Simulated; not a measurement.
**Au on a Si site in Si**

Aim: make a Au on a Si site in a supercell of 32 atoms of Si, relax it, in the charges +1, 0, -1, and find its formation energy, moment and surroundings.

Method: DFT PBE, scalar-relativistic, plane waves, PAW.

## 1. The structure to begin with

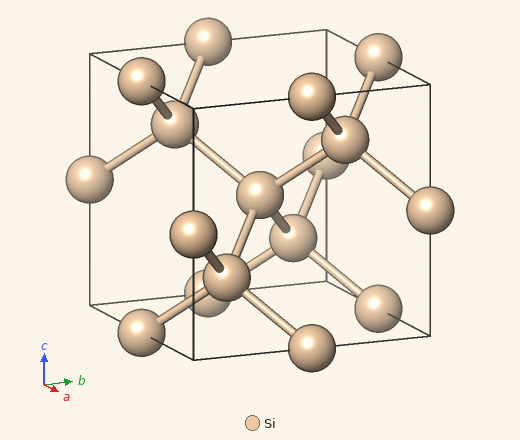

The starting structure, seen slightly off an axis (silicon light orange). The cell drawn here is the conventional one.

Coordinates:

```cif
data_structure
_symmetry_space_group_name_H-M 'P 1'
_symmetry_Int_Tables_number 1
_cell_length_a 3.8493
_cell_length_b 3.8493
_cell_length_c 3.8493
_cell_angle_alpha 60.000
_cell_angle_beta 60.000
_cell_angle_gamma 60.000
_cell_volume 40.33
loop_
_atom_site_label
_atom_site_type_symbol
_atom_site_fract_x
_atom_site_fract_y
_atom_site_fract_z
_atom_site_occupancy
Si1 Si 0.75000 0.75000 0.75000 1
Si2 Si 0.50000 0.50000 0.50000 1
```

The structure comes from the Materials Project (structure only).

## 2. A first look at the start

input.yaml reads:

```yaml
crystal:
  lattice:
    - [0.0, 2.72185119, 2.72185119]
    - [2.72185119, 0.0, 2.72185119]
    - [2.72185119, 2.72185119, 0.0]
  atoms:
    - { symbol: Si, position: [0.75, 0.75, 0.75] }
    - { symbol: Si, position: [0.5, 0.5, 0.5] }
basis:
  ecutwfc: 420
kpoints:
  mp_grid: { grid: [6, 6, 6] }
hamiltonian:
  xc: pbe
scf:
  occupations: { method: gaussian, width: 0.1 }
output:
  forces: true
  stress: true
  eigenvalues: true
```

Command:

```sh
$ dft run input.yaml --threads 4 --pin off --max-ram 8192MiB --backend cpu --events-out ev --progress --plain --runs-dir out
```

What it wrote, cut to the lines that bear on the results:

```text
[...]
SCF converged after 6 iterations
Free energy (F): -1271.594045 eV
[...]
E sigma→0 (E₀):  -1271.594045 eV
Fermi energy:    6.515569 eV
[...]
--- Forces (eV/Å), atoms counted from 1 ---
  atom   1  Si     0.00000000     0.00000000    -0.00000000
  atom   2  Si    -0.00000000    -0.00000000    -0.00000000
[...]
--- Stress (GPa, compression-positive) ---
        1.405458       0.000000      -0.000000
        0.000000       1.405458      -0.000000
       -0.000000      -0.000000       1.405458
  P = ⅓ Tr σ = 1.4055 GPa (14.055 kbar)
--- Band table (eV; the first three rows and the last of 16) ---
  k-point 0: bands = ["-5.7515", "6.1624", "6.1624", "6.1624", "8.7170", "8.7170", "8.7170", "9.4446"]
[...]
```

Wall time 0.27 s (4 threads of Arm Neoverse V1, shared host); peak memory 0.26 GiB.

The probe gives pressure 1.4 GPa, largest force 0.00 eV/Å, gap on this mesh 0.72 eV. By this gap the next run takes a mesh of 8×8×8 and a smearing of 0.02 eV.

## 3. The relaxation

input.yaml: that of step 2 with these lines changed.

```diff
@@ -11,3 +11,3 @@
 kpoints:
-  mp_grid: { grid: [6, 6, 6] }
+  mp_grid: { grid: [8, 8, 8] }
 hamiltonian:
@@ -15,3 +15,3 @@
 scf:
-  occupations: { method: gaussian, width: 0.1 }
+  occupations: { method: gaussian, width: 0.02 }
 output:
@@ -20 +20,6 @@
   eigenvalues: true
+relax:
+  adjacent_minimum: "off"
+  f_tol: 0.005
+  max_steps: 80
+  cell: { stress_tol: 0.05 }
```

Command:

```sh
$ dft run input.yaml --threads 4 --pin off --max-ram 8192MiB --backend cpu --events-out ev --progress --plain --runs-dir out
```

What it wrote:

```text
Warning: RAYON_NUM_THREADS=4 ignored (pool sized by the plan → 4); use --threads N
Engine: dft, aarch64-unknown-linux-gnu
Pseudopotentials: kind: paw
Pseudopotential: Si, paw, valence charge 4, recommended cutoff 420 eV (normal), Si.paw
Functional definition: PBE
  parameter kappa = 0.804
  parameter beta = 0.06672455060314922
  exchange = pbe_x(kappa = kappa, mu = beta*pi^2/3)
  correlation = pbe_c(beta = beta)
Crystal: 2 atoms, lattice volume = 40.330 Å³
Basis set: ecut = 420 eV, 749 PW (Γ), exchange–correlation on 54×54×54 points (8 copies of the dense FFT grid, shifted against one another)
Bands: 8, of which v1, the nominal top of the filled ones, is band 4 counted from 1 (3 counted from 0)
Symmetry: 48 space group operations
Space group: Fd-3m (ITA 227), of the structure as read, at distance tolerance 3.4e-5 Å
k-points: 29 of 512
Non-local potential: Si, projectors of the file, l = 0: 2, l = 1: 2, l = 2: 2
PAW form: soft (Blöchl's): semilocal exchange-correlation on the pseudo side does not see the compensation charge
PAW one-centre angular grid: Si, 110 points (default); XC on 64 Gauss nodes
Initial density: superposition of atomic densities (neutral atoms: chi_scale 0, normalization atom), corrected by the library's trained network
Initial wavefunctions: pseudopotential atomic-orbital guess
Functional: x = pbe(κ = 0.804, μ = 0.2195149727645171), c = pbe(β = 0.06672455060314922)
SCF iter   1: F=—  HF=-1271.613622 eV  |F-HF|=—  |Δ(HF+E_count)|=         —  Δρ=1.14e-3  dr2=2.88e-4  ethr=1.77e-3  ⟨swp⟩=6.2  Hψ=2108  notcnv=0
preconditioner: auto → none  [insulator: Δε(μ)=0.625 eV  Ē_g=9.448 eV  σ=0.020 eV  W_gap=1.00  n_scr=8 (ndim 8)  ℏωp=16.5 eV  f_vac=0.000  D(μ)=0.00/eV (n_scr^D=0)  ε∞_Penn≈4.1]
SCF iter   2: F=—  HF=-1271.613993 eV  |F-HF|=—  |Δ(HF+E_count)|=   3.72e-4  Δρ=4.77e-4  dr2=4.71e-5  ethr=3.60e-6  ⟨swp⟩=2.1  Hψ=603  notcnv=0
SCF iter   3: F=—  HF=-1271.614035 eV  |F-HF|=—  |Δ(HF+E_count)|=   4.15e-5  Δρ=9.18e-5  dr2=2.16e-6  ethr=5.89e-7  ⟨swp⟩=2.1  Hψ=349  notcnv=0
SCF iter   4: F=—  HF=-1271.614036 eV  |F-HF|=—  |Δ(HF+E_count)|=   1.30e-6  Δρ=1.99e-5  dr2=1.20e-7  ethr=2.70e-8  ⟨swp⟩=2.0  Hψ=348  notcnv=0
iter 5 did not close the SCF: its close was put off for the readings that it lacked (scf_convergence_deferred on its scf_iter line)
SCF iter   5: F=-1271.614036 eV  HF=-1271.614036 eV  |F-HF|=8.12e-10  |Δ(HF+E_count)|=   2.68e-8  Δρ=2.52e-6  dr2=1.16e-9  ethr=1.50e-9  ⟨swp⟩=2.0  Hψ=348  notcnv=0
SCF iter   6: F=-1271.614036 eV  HF=-1271.614036 eV  |F-HF|=3.87e-12  |Δ(HF+E_count)|=  7.75e-10  Δρ=3.10e-7  dr2=2.45e-11  ethr=1.45e-11  ⟨swp⟩=1.1  Hψ=710  notcnv=0
SCF 1 converged in 6 iterations: F = -1271.614036 eV  dr2 = 2.45e-11
relax step   1: F+E_penalty+E_count = -1271.61403627 eV  Δ(F+E_penalty+E_count) = +0.000e0 eV  max|allowed force component| = 1.388e-17 eV/Å  Δτ_max = 0.0000 Å  P = +1.343 GPa  Ω = 40.330 Å³  (6 SCF iters, dr2 threshold 1.00e-7 eV, accepted)
[... 11 lines left out ...]
relax step   2: F+E_penalty+E_count = -1271.61628412 eV  Δ(F+E_penalty+E_count) = -2.248e-3 eV  max|allowed force component| = 5.320e-17 eV/Å  Δτ_max = 0.0000 Å  P = +0.318 GPa  Ω = 40.778 Å³  energy of the carried Pulay correction = -6.220e-5 eV  (4 SCF iters, dr2 threshold 2.00e-7 eV, accepted)
[... 7 lines left out ...]
relax step   3: F+E_penalty+E_count = -1271.61640766 eV  Δ(F+E_penalty+E_count) = -1.235e-4 eV  max|allowed force component| = 5.089e-17 eV/Å  Δτ_max = 0.0000 Å  P = +0.007 GPa  Ω = 40.919 Å³  energy of the carried Pulay correction = -8.164e-5 eV  (3 SCF iters, dr2 threshold 2.00e-7 eV, accepted)
[... 8 lines left out ...]
relax step   4: F+E_penalty+E_count = -1271.61649663 eV  Δ(F+E_penalty+E_count) = -8.897e-5 eV  max|allowed force component| = 4.857e-17 eV/Å  Δτ_max = 0.0000 Å  P = +0.012 GPa  Ω = 40.919 Å³  stress off target by 1.15e-2 GPa  SCF on the basis re-selected at this cell (its energy is not comparable with the rows above)  (4 SCF iters)
basis re-selected at this cell: Δ(F+E_penalty+E_count) = -8.897e-5 eV, ΔP = +0.004 GPa vs the last step (what re-selecting the basis moved, of the pressure what is left beyond the Pulay correction that the steps carried, after the strain that the cell walked since its last selection, with what the two solves' SCF thresholds leave and, on support functions, any second-order correction that the steps lacked; it is no measure of the basis error at this ecutwfc). This SCF's stress stands 1.15e-2 GPa from its target on what of the cell is left free (relax.cell.stress_tol is 5.00e-2 GPa) and its largest allowed force component is 4.86e-17 eV/Å (relax.f_tol is 5.00e-3 eV/Å): within both
SCF converged after 4 iterations
Free energy (F): -1271.616497 eV
Harris-Foulkes:  -1271.616497 eV  (|F-HF|=9.32e-12)
Internal energy: -1271.616497 eV  (E = F + TS)
E sigma→0 (E₀):  -1271.616497 eV
Fermi energy:    6.329239 eV
--- Per-component energies (eV) ---
  E_band       = 8.031159
  E_kinetic    = 80.156527
  E_local      = -56.161367  (includes V_loc(G=0)·N_el)
  E_nonlocal   = 51.743674
  E_hartree    = 15.187325
  E_xc         = -110.122673
  E_vxc        = -93.154806  (∫ρ·V_xc dr)
  E_paw        = -1025.533991  (= ΣΔE_a)
  E_vpaw       = -4.927528  (= ΣTr[D̂ρ^β])
  E_aug_tail   = 0.000013  (compensation charges beyond the density's cutoff)
  E_ewald      = -226.886004
  E_smearing   = -0.000000  (= −TS)
  E_closure    = 0.000000  (closes the sum)
  Σ components = -1271.616497   (vs F -1271.616497, Δ=0.00e0)
--- Forces (eV/Å), atoms counted from 1 ---
  atom   1  Si     0.00000000     0.00000000     0.00000000
  atom   2  Si    -0.00000000    -0.00000000    -0.00000000
  max |Σ_I F_I| component: 2.08e-17 eV/Å
--- Stress (GPa, compression-positive) ---
        0.011541       0.000000      -0.000000
        0.000000       0.011541       0.000000
       -0.000000       0.000000       0.011541
  P = ⅓ Tr σ = 0.0115 GPa (0.115 kbar)
--- Band table (eV; the first three rows and the last of 29) ---
  k-point 0: bands = ["-5.8086", "6.0052", "6.0052", "6.0052", "8.5564", "8.5564", "8.5564", "9.1216"]
  k-point 1: bands = ["-5.6083", "4.4126", "5.7223", "5.7223", "8.4404", "8.9720", "8.9720", "10.5251"]
  k-point 2: bands = ["-5.0242", "2.1175", "5.2593", "5.2593", "7.9566", "9.4903", "9.4903", "12.7442"]
  k-point 28: bands = ["-1.5884", "-1.5884", "2.2449", "2.2449", "10.2743", "10.2743", "10.9285", "10.9285"]
--- Relaxed structure (3 steps of the walk, 3 accepted, 1 SCFs on fresh bases) ---
  F+E_penalty+E_count = -1271.61649663 eV   max|allowed force component| = 4.857e-17 eV/Å   (the final SCF, on the basis selected at the relaxed cell)
  cell:  # Å, volume = 40.9189 Å³
    - [4.84060343125081e-34, 2.735046882091512, 2.735046882091512]
    - [2.735046882091512, 8.088903102221748e-34, 2.735046882091512]
    - [2.735046882091512, 2.735046882091512, -4.904295581662006e-34]
  atoms:
    - { symbol: Si, position: [0.75, 0.75, 0.75] }
    - { symbol: Si, position: [0.49999999999999994, 0.49999999999999994, 0.49999999999999994] }
```

It took 1.2 s on 4 threads of Arm Neoverse V1, shared host; peak memory 0.28 GiB.

Step by step:

```csv
step,E - E(step 1) (eV/cell),largest force component (eV/Å),pressure (GPa),volume (Å³)
1,0.0000,0.0000,1.34,40.33
2,-0.0022,0.0000,0.32,40.78
3,-0.0024,0.0000,0.01,40.92
4,-0.0025,0.0000,0.01,40.92
```

Step 1 is the start. Step 4 repeats the geometry before it on a plane-wave basis chosen anew for that cell, so its energy need not be comparable with the rows above.

Lengths and angles in the start's conventional setting:

|  | before | after | change |
| --- | --- | --- | --- |
| a (Å) | 5.444 | 5.470 | +0.5 % |
| b (Å) | 5.444 | 5.470 | +0.5 % |
| c (Å) | 5.444 | 5.470 | +0.5 % |
| volume (Å³/atom) | 20.16 | 20.46 | +1.5 % |
| shortest distance (Å) | 2.357 | 2.369 | +0.5 % |
| space group (0.01 Å) | Fd-3m | Fd-3m | same |

The run keeps the 48 symmetry operations of the start, so it could not have lowered the symmetry.

## 4. The gap over the whole zone of the host

input.yaml reads:

```yaml
crystal:
  lattice:
    - [0.0, 2.7350468821, 2.7350468821]
    - [2.7350468821, 0.0, 2.7350468821]
    - [2.7350468821, 2.7350468821, 0.0]
  atoms:
    - { symbol: Si, position: [0.75, 0.75, 0.75] }
    - { symbol: Si, position: [0.5, 0.5, 0.5] }
basis:
  ecutwfc: 420
  xc_grid: 2
kpoints:
  mp_grid: { grid: [8, 8, 8] }
  band_path: { path: [VBM, CBM], npoints: 2 }
hamiltonian:
  xc: pbe
scf:
  occupations: { method: gaussian, width: 0.01 }
output:
  forces: true
  stress: true
  eigenvalues: true
```

Command:

```sh
$ dft run input.yaml --threads 4 --pin off --max-ram 8192MiB --backend cpu --events-out ev --progress --plain --runs-dir out
```

What it wrote, cut to the lines that bear on the results:

```text
Warning: RAYON_NUM_THREADS=4 ignored (pool sized by the plan → 4); use --threads N
[...]
[... 3 set-up lines as earlier in the session ...]
[...]
Crystal: 2 atoms, lattice volume = 40.919 Å³
Basis set: ecut = 420 eV, 821 PW (Γ), exchange–correlation on 54×54×54 points (8 copies of the dense FFT grid, shifted against one another)
[...]
--- Forces (eV/Å), atoms counted from 1 ---
  atom   1  Si    -0.00000000    -0.00000000     0.00000000
  atom   2  Si    -0.00000000     0.00000000    -0.00000000
[...]
--- Stress (GPa, compression-positive) ---
        0.011548       0.000000      -0.000000
       -0.000000       0.011548      -0.000000
       -0.000000      -0.000000       0.011548
  P = ⅓ Tr σ = 0.0115 GPa (0.115 kbar)
--- Band table (eV; the first three rows and the last of 29) ---
  k-point 0: bands = ["-5.8086", "6.0052", "6.0052", "6.0052", "8.5564", "8.5564", "8.5564", "9.1216"]
[...]
```

Wall time 1.1 s (4 threads of Arm Neoverse V1, shared host); peak memory 0.27 GiB.

Valence top (0.000, 0.000, 0.000), conduction bottom (0.000, 0.419, 0.419) in fractional k; the gap is 0.608 eV.

## 5. Screening of the host, by linear response

input.yaml reads:

```yaml
crystal:
  lattice:
    - [0.0, 2.7350468821, 2.7350468821]
    - [2.7350468821, 0.0, 2.7350468821]
    - [2.7350468821, 2.7350468821, 0.0]
  atoms:
    - { symbol: Si, position: [0.75, 0.75, 0.75] }
    - { symbol: Si, position: [0.5, 0.5, 0.5] }
basis:
  ecutwfc: 420
kpoints:
  mp_grid: { grid: [8, 8, 8] }
hamiltonian:
  xc: pbe
scf:
  occupations: { method: fixed }
output: {}
phonons:
  method: dfpt
  dielectric: true
  rigid_motions: translations
```

Command:

```sh
$ dft run input.yaml --threads 4 --pin off --max-ram 8192MiB --backend cpu --events-out ev --progress --plain --runs-dir out
```

What it wrote:

```text
Warning: RAYON_NUM_THREADS=4 ignored (pool sized by the plan → 4); use --threads N
[... 8 set-up lines as earlier in the session ...]
Crystal: 2 atoms, lattice volume = 40.919 Å³
Basis set: ecut = 420 eV, 821 PW (Γ), exchange–correlation on 64×64×64 points (8 copies of the dense FFT grid, shifted against one another)
Bands: 8, of which v1, the nominal top of the filled ones, is band 4 counted from 1 (3 counted from 0)
[... 1 set-up line as earlier in the session ...]
k-points: 95 of 512 (irreducible under 4 space group operations, time reversal used)
[... 6 set-up lines as earlier in the session ...]
SCF iter   1: F=—  HF=-1271.616113 eV  |F-HF|=—  |Δ(HF+E_count)|=         —  Δρ=1.24e-3  dr2=3.95e-4  ethr=1.77e-3  ⟨swp⟩=4.3  Hψ=5471  notcnv=0  defer=169
preconditioner: auto → none  [insulator: Δε(μ)=0.647 eV  Ē_g=9.378 eV  n_scr=8 (ndim 8)  ℏωp=16.4 eV  f_vac=0.000  ε∞_Penn≈4.1]
SCF iter   2: F=—  HF=-1271.616449 eV  |F-HF|=—  |Δ(HF+E_count)|=   3.37e-4  Δρ=5.14e-4  dr2=6.09e-5  ethr=4.94e-6  ⟨swp⟩=2.1  Hψ=2020  notcnv=0  defer=181
SCF iter   3: F=—  HF=-1271.616495 eV  |F-HF|=—  |Δ(HF+E_count)|=   4.58e-5  Δρ=9.36e-5  dr2=2.27e-6  ethr=7.62e-7  ⟨swp⟩=2.0  Hψ=1140  notcnv=0  defer=169
SCF iter   4: F=—  HF=-1271.616497 eV  |F-HF|=—  |Δ(HF+E_count)|=   1.91e-6  Δρ=1.22e-5  dr2=4.08e-8  ethr=2.84e-8  ⟨swp⟩=2.0  Hψ=1140  notcnv=0  defer=56
SCF iter   5: F=—  HF=-1271.616497 eV  |F-HF|=—  |Δ(HF+E_count)|=   5.40e-7  Δρ=1.04e-6  dr2=1.69e-10  ethr=5.10e-10  ⟨swp⟩=2.9  Hψ=1160  notcnv=0  defer=26
SCF iter   6: F=-1271.616497 eV  HF=-1271.616497 eV  |F-HF|=2.27e-13  |Δ(HF+E_count)|=  3.77e-10  Δρ=2.66e-8  dr2=2.56e-13  ethr=1.25e-12  ⟨swp⟩=7.6  Hψ=4776  notcnv=0
SCF 1 converged in 6 iterations: F = -1271.616497 eV  dr2 = 2.56e-13
NSCF: frozen V_eff on 34 k-points
DFPT response loops at Γ: preconditioner auto → none (the input reference at scf.mixing.eps_inf says where Resta's filter doesn't serve); β = 0.50; Broyden in place of MSR1
── the response to a field inside a basis, on 8×8×8 k-points: an SCF that follows is theirs, and a resumed run solves both again ──
Bands: 5, of which v1, the nominal top of the filled ones, is band 4 counted from 1 (3 counted from 0)
k-points: 60 of 512 (irreducible under 12 space group operations)
[... 2 lines left out ...]
Eigensolver: Dense (60 Hₖ)
[... 4 lines left out ...]
SCF 1 converged in 3 iterations: F = -1271.620017 eV  dr2 = 5.78e-9
DFPT response loops at Γ: mixed as the last ones told, above
WARN: field response: ε∞ stands inside a basis, on 8×8×8 points; the force constants stand on the 8×8×8 k-mesh, whose period is 11.16 times the interband length at k = (0.0000, 0.0000, 0.0000), direct gap 2.551 eV, under 14: take them and everything formed from them as unconverged, and compare with a denser kpoints.mp_grid
SCF converged after 6 iterations
Free energy (F): -1271.616497 eV
Harris-Foulkes:  -1271.616497 eV  (|F-HF|=2.27e-13)
Internal energy: -1271.616497 eV  (E = F + TS)
E sigma→0 (E₀):  -1271.616497 eV
Fermi energy:    6.005167 eV
--- Per-component energies (eV) ---
  E_band       = 8.031158
  E_kinetic    = 80.156525
  E_local      = -56.161364  (includes V_loc(G=0)·N_el)
  E_nonlocal   = 51.743673
  E_hartree    = 15.187323
  E_xc         = -110.122672
  E_vxc        = -93.154805  (∫ρ·V_xc dr)
  E_paw        = -1025.533991  (= ΣΔE_a)
  E_vpaw       = -4.927527  (= ΣTr[D̂ρ^β])
  E_aug_tail   = 0.000013  (compensation charges beyond the density's cutoff)
  E_ewald      = -226.886004
  E_smearing   = -0.000000  (= −TS)
  E_closure    = 0.000000  (closes the sum)
  Σ components = -1271.616497   (vs F -1271.616497, Δ=0.00e0)
--- Band table (eV; the first three rows and the last of 95) ---
  k-point 0: bands = ["-5.8086", "6.0052", "6.0052", "6.0052", "8.5564", "8.5564", "8.5564", "9.1216"]
  k-point 1: bands = ["-5.6083", "4.4126", "5.7223", "5.7223", "8.4404", "8.9720", "8.9720", "10.5251"]
  k-point 2: bands = ["-5.0242", "2.1175", "5.2593", "5.2593", "7.9566", "9.4903", "9.4903", "12.7442"]
  k-point 94: bands = ["-1.5884", "-1.5884", "2.2449", "2.2449", "10.2743", "10.2743", "10.9285", "10.9285"]
--- Phonons (Γ-DFPT): 1 representative perturbation + reference, on 95 of 512 k-points (Σ response iterations 3) ---
  k mesh reduced under 4 symmetry operations, with k and −k counted as one. Each operation leaves every solved perturbation unchanged. A smaller set is not considered because the run solves the response to a homogeneous field
  ASR residual: 1.219e-6 → 0.000e0 eV/Å²; symmetrization residual: 3.357e-14 eV/Å²
  ASR residual per site (eV/Å²): 1.22e-6 1.22e-6
  Γ frequencies (cm⁻¹): 0.00 0.00 0.00 502.96 502.96 502.96
  ε∞ (high-frequency dielectric tensor):
       12.982324    -0.000000    -0.000000
       -0.000000    12.982324     0.000000
       -0.000000     0.000000    12.982324
  ε⁰ (static dielectric tensor: ions relaxed, cell fixed):
       12.982324    -0.000000    -0.000000
       -0.000000    12.982324     0.000000
       -0.000000     0.000000    12.982324
  ε⁰ − ε∞ (ionic part):
        0.000000     0.000000    -0.000000
        0.000000     0.000000     0.000000
       -0.000000     0.000000     0.000000
  softest optical mode at Γ: 502.96 cm⁻¹; the repairs (sum rule, projections) moved no ω² at Γ by more than (0.11 cm⁻¹)²
  Born effective charges Z* (e; rows j = field, columns β = displacement):
    site 0:
         0.00000    0.00000    0.00000
        -0.00000    0.00000    0.00000
        -0.00000   -0.00000    0.00000
    site 1:
         0.00000   -0.00000   -0.00000
         0.00000    0.00000   -0.00000
         0.00000    0.00000    0.00000
  Z* charge neutrality: 8.703e-4 e pre-enforcement
  solved inside a basis spanned on kpoints, on 8×8×8 k-points, its susceptibility summed on 12×12×12: ε∞ is read to err by 4.4e-2, Z* by 4.7e-3 e (field_mesh: kpoints solves on kpoints)
  optical modes at Γ without the LO–TO term, one row a degenerate level:
      ω (cm⁻¹)  modes    IR ((D/Å)²/amu)
        502.96      3             0.0000
  optical modes at Γ + LO–TO along q̂ = [1.0000, 0.0000, 0.0000]:
      ω (cm⁻¹)  modes    IR ((D/Å)²/amu)
        502.96      3             0.0000
  optical modes at Γ + LO–TO along q̂ = [0.0000, 1.0000, 0.0000]:
      ω (cm⁻¹)  modes    IR ((D/Å)²/amu)
        502.96      3             0.0000
  optical modes at Γ + LO–TO along q̂ = [0.0000, 0.0000, 1.0000]:
      ω (cm⁻¹)  modes    IR ((D/Å)²/amu)
        502.96      3             0.0000
```

It took 6.5 s on 4 threads of Arm Neoverse V1, shared host; peak memory 0.43 GiB.

The static tensor (mean 12.98) goes into the defect inputs, where it screens the image charges.

[end of part 1 of 4]
